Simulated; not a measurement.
# GeHO (quartet): trial inputs and their diagnosis at angle O2–Ge1–H3 = 160.1°

3 inputs are run for GeHO (quartet) as typed; the log has to tell whether the result can be used and what must change.

Computed with an electronic-structure code, Gaussian basis. Level: the settings change from run to run.

30 further runs of the same task are left out: 15 for a known fault of the program, 12 that didn't finish, 3 set aside as unsound or not needed.

### Step 1. What is computed

The geometry derives from a PBE0/def2-TZVP stationary point (not a proven minimum). One angle is set to the value named; bond lengths are kept. No spin-orbit coupling is included. The filled d shell of Ge may be among the frozen orbitals whatever the setting's name suggests; the logs give the count.

3 atoms, charge 0, spin multiplicity 4.

Atoms are counted from 1 here; the program's logs count them from 0.

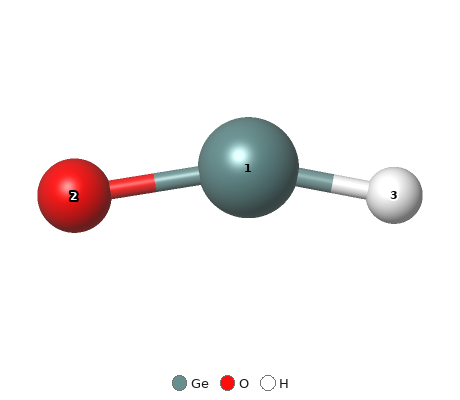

The structure; germanium teal, oxygen red, hydrogen white; atoms are numbered from 1 in the order of the file.

### Step 2. Try 1

File in.yaml:

```yaml
crystal:
  periodic: [false, false, false]
  atoms:
    - {symbol: Ge, position_ang: [0.000000, -0.125903, 0.179212]}
    - {symbol: O, position_ang: [0.000000, -0.728576, -1.575248]}
    - {symbol: H, position_ang: [0.000000, 0.854479, 1.396035]}
basis:
  gaussian: {orbitals: cc-pVDZ}
magnetization: {spin_polarized: false, initial_magnetization: 3}
correlation: {method: fic_mrcisd_q, electrons: all, active_space: {window: {electrons: 6, orbitals: 5}}}
```

Run with:

```sh
$ dft run in.yaml --threads 1 --pin off --events-out ev --progress --plain --max-ram 2393MiB
```

Log:

```text
Functional definition: HF
  name "HF"
  cite "Fock, Z. Phys. 61, 126 (1930) doi:10.1007/BF01340294"
  parent pbe
  exchange = exact_x
  correlation = 0
500 factors; integrals over basis functions are off by at most 1.2e-3 eV
mean field evaluation 1: about -58520.5217 eV, gradient 1.3e1 eV
mean field evaluation 2: about -58520.5374 eV, gradient 1.3e1 eV
mean field evaluation 4: about -58521.4165 eV, gradient 2.7e0 eV
mean field evaluation 8: about -58521.5098 eV, gradient 5.1e-1 eV
mean field evaluation 16: about -58521.5232 eV, gradient 3.2e-2 eV
mean field evaluation 32: about -58521.6671 eV, gradient 2.6e-4 eV
mean field evaluation 64: about -58521.5219 eV, gradient 3.0e-5 eV
mean field evaluation 96: about -58521.5796 eV, gradient 5.2e-1 eV
mean field evaluation 128: about -58521.3334 eV, gradient 3.6e0 eV
mean field evaluation 160: about -58521.6667 eV, gradient 1.7e-1 eV
mean field evaluation 192: about -58521.5193 eV, gradient 2.6e-1 eV
mean field evaluation 224: about -58521.5219 eV, gradient 5.6e-6 eV
mean field -58521.66714404 eV, -2150.6316001327 hartree, gradient 1.8e-6 eV, S^2 3.750000; 14 other end points of the search recorded, 0 dependent functions left out
reference -58521.66714404 eV, -2150.6316001327 hartree; 22, 19 occupied and 24, 27 virtual orbitals, 500 factors
Error: 6 electrons in 5 orbitals form no window around the highest filled level of the reference
```

Run time: 3.5 s. Hardware: 1 thread of Arm Neoverse V1, shared host.

Diagnosis: The run stopped with an error. The active window can't be built from these electrons and orbitals. Fix: choose counts that fit the spin, the electrons and the basis.

### Step 3. Try 2

File in.yaml:

```yaml
crystal:
  periodic: [false, false, false]
  atoms:
    - {symbol: Ge, position_ang: [0.000000, -0.125903, 0.179212]}
    - {symbol: O, position_ang: [0.000000, -0.728576, -1.575248]}
    - {symbol: H, position_ang: [0.000000, 0.854479, 1.396035]}
basis:
  gaussian: {orbitals: cc-pVDZ}
magnetization: {spin_polarized: false, initial_magnetization: 3}
correlation: {active_space: {window: {electrons: 5, orbitals: 5}, states: [{multiplicity: 4, weights: [1, 1]}], root: 5}}
```

Same command.

Log:

```text
Error: the active space averages no state 5, counted from zero
```

Wall time 0.03 s (1 thread of Arm Neoverse V1, shared host).

**Diagnosis.** The run was refused. The root asked for lies beyond the states averaged. Cure: average more states or name a lower root.

### Step 4. Try 3

File in.yaml:

```yaml
crystal:
  periodic: [false, false, false]
  atoms:
    - {symbol: Ge, position_ang: [0.000000, -0.125903, 0.179212]}
    - {symbol: O, position_ang: [0.000000, -0.728576, -1.575248]}
    - {symbol: H, position_ang: [0.000000, 0.854479, 1.396035]}
basis:
  gaussian: {orbitals: def2-mTZVP}
magnetization: {spin_polarized: false, initial_magnetization: 3}
correlation: {active_space: {ras: {orbitals: [4, 3, 41], electrons: 8, max_holes: 2, max_particles: 2}, fixed_orbitals: true}}
output: {forces: true}
```

The command is unchanged.

Log:

```text
Functional definition: HF
  name "HF"
  cite "Fock, Z. Phys. 61, 126 (1930) doi:10.1007/BF01340294"
  parent pbe
  exchange = exact_x
  correlation = 0
585 factors; integrals over basis functions are off by at most 6.1e-4 eV
mean field evaluation 1: about -58521.8962 eV, gradient 1.5e1 eV
mean field evaluation 2: about -58521.9006 eV, gradient 1.5e1 eV
mean field evaluation 4: about -58522.8962 eV, gradient 3.0e0 eV
mean field evaluation 8: about -58522.9960 eV, gradient 5.6e-1 eV
mean field evaluation 16: about -58523.0113 eV, gradient 1.4e-5 eV
mean field evaluation 32: about -58523.1511 eV, gradient 9.7e-3 eV
mean field evaluation 64: about -58521.9483 eV, gradient 1.9e0 eV
mean field evaluation 96: about -58521.9962 eV, gradient 1.2e-6 eV
mean field evaluation 128: about -58523.1461 eV, gradient 7.3e-1 eV
mean field evaluation 160: about -58521.9959 eV, gradient 1.7e-1 eV
mean field evaluation 192: about -58521.9962 eV, gradient 1.5e-2 eV
mean field evaluation 224: about -58523.1511 eV, gradient 1.2e-6 eV
mean field -58523.15113111 eV, -2150.6861356518 hartree, gradient 1.2e-6 eV, S^2 3.750000; 17 other end points of the search recorded, 0 dependent functions left out
reference -58523.15113111 eV, -2150.6861356518 hartree; 22, 19 occupied and 41, 44 virtual orbitals, 585 factors
Error: 8 electrons in 48 orbitals form no window around the highest filled level of the reference
```

Wall time 7 s (1 thread of Arm Neoverse V1, shared host).

**Diagnosis.** The run stopped with an error. The electron count of the restricted space is wrong. Fix: count the correlated electrons again.

### Step 5. How the runs ended

| try | level | ended | cause | time |
| --- | --- | --- | --- | --- |
| 1 | MRCISD+Q(6,5)/cc-pVDZ | stopped by an error | the active window can't be built from these electrons and orbitals | 3.5 s |
| 2 | CASSCF(5,5)/cc-pVDZ | refused | the root asked for lies beyond the states averaged | 0.03 s |
| 3 | CISD/def2-mTZVP | stopped by an error | the electron count of the restricted space is wrong | 7 s |

2 stopped by an error, 1 refused.
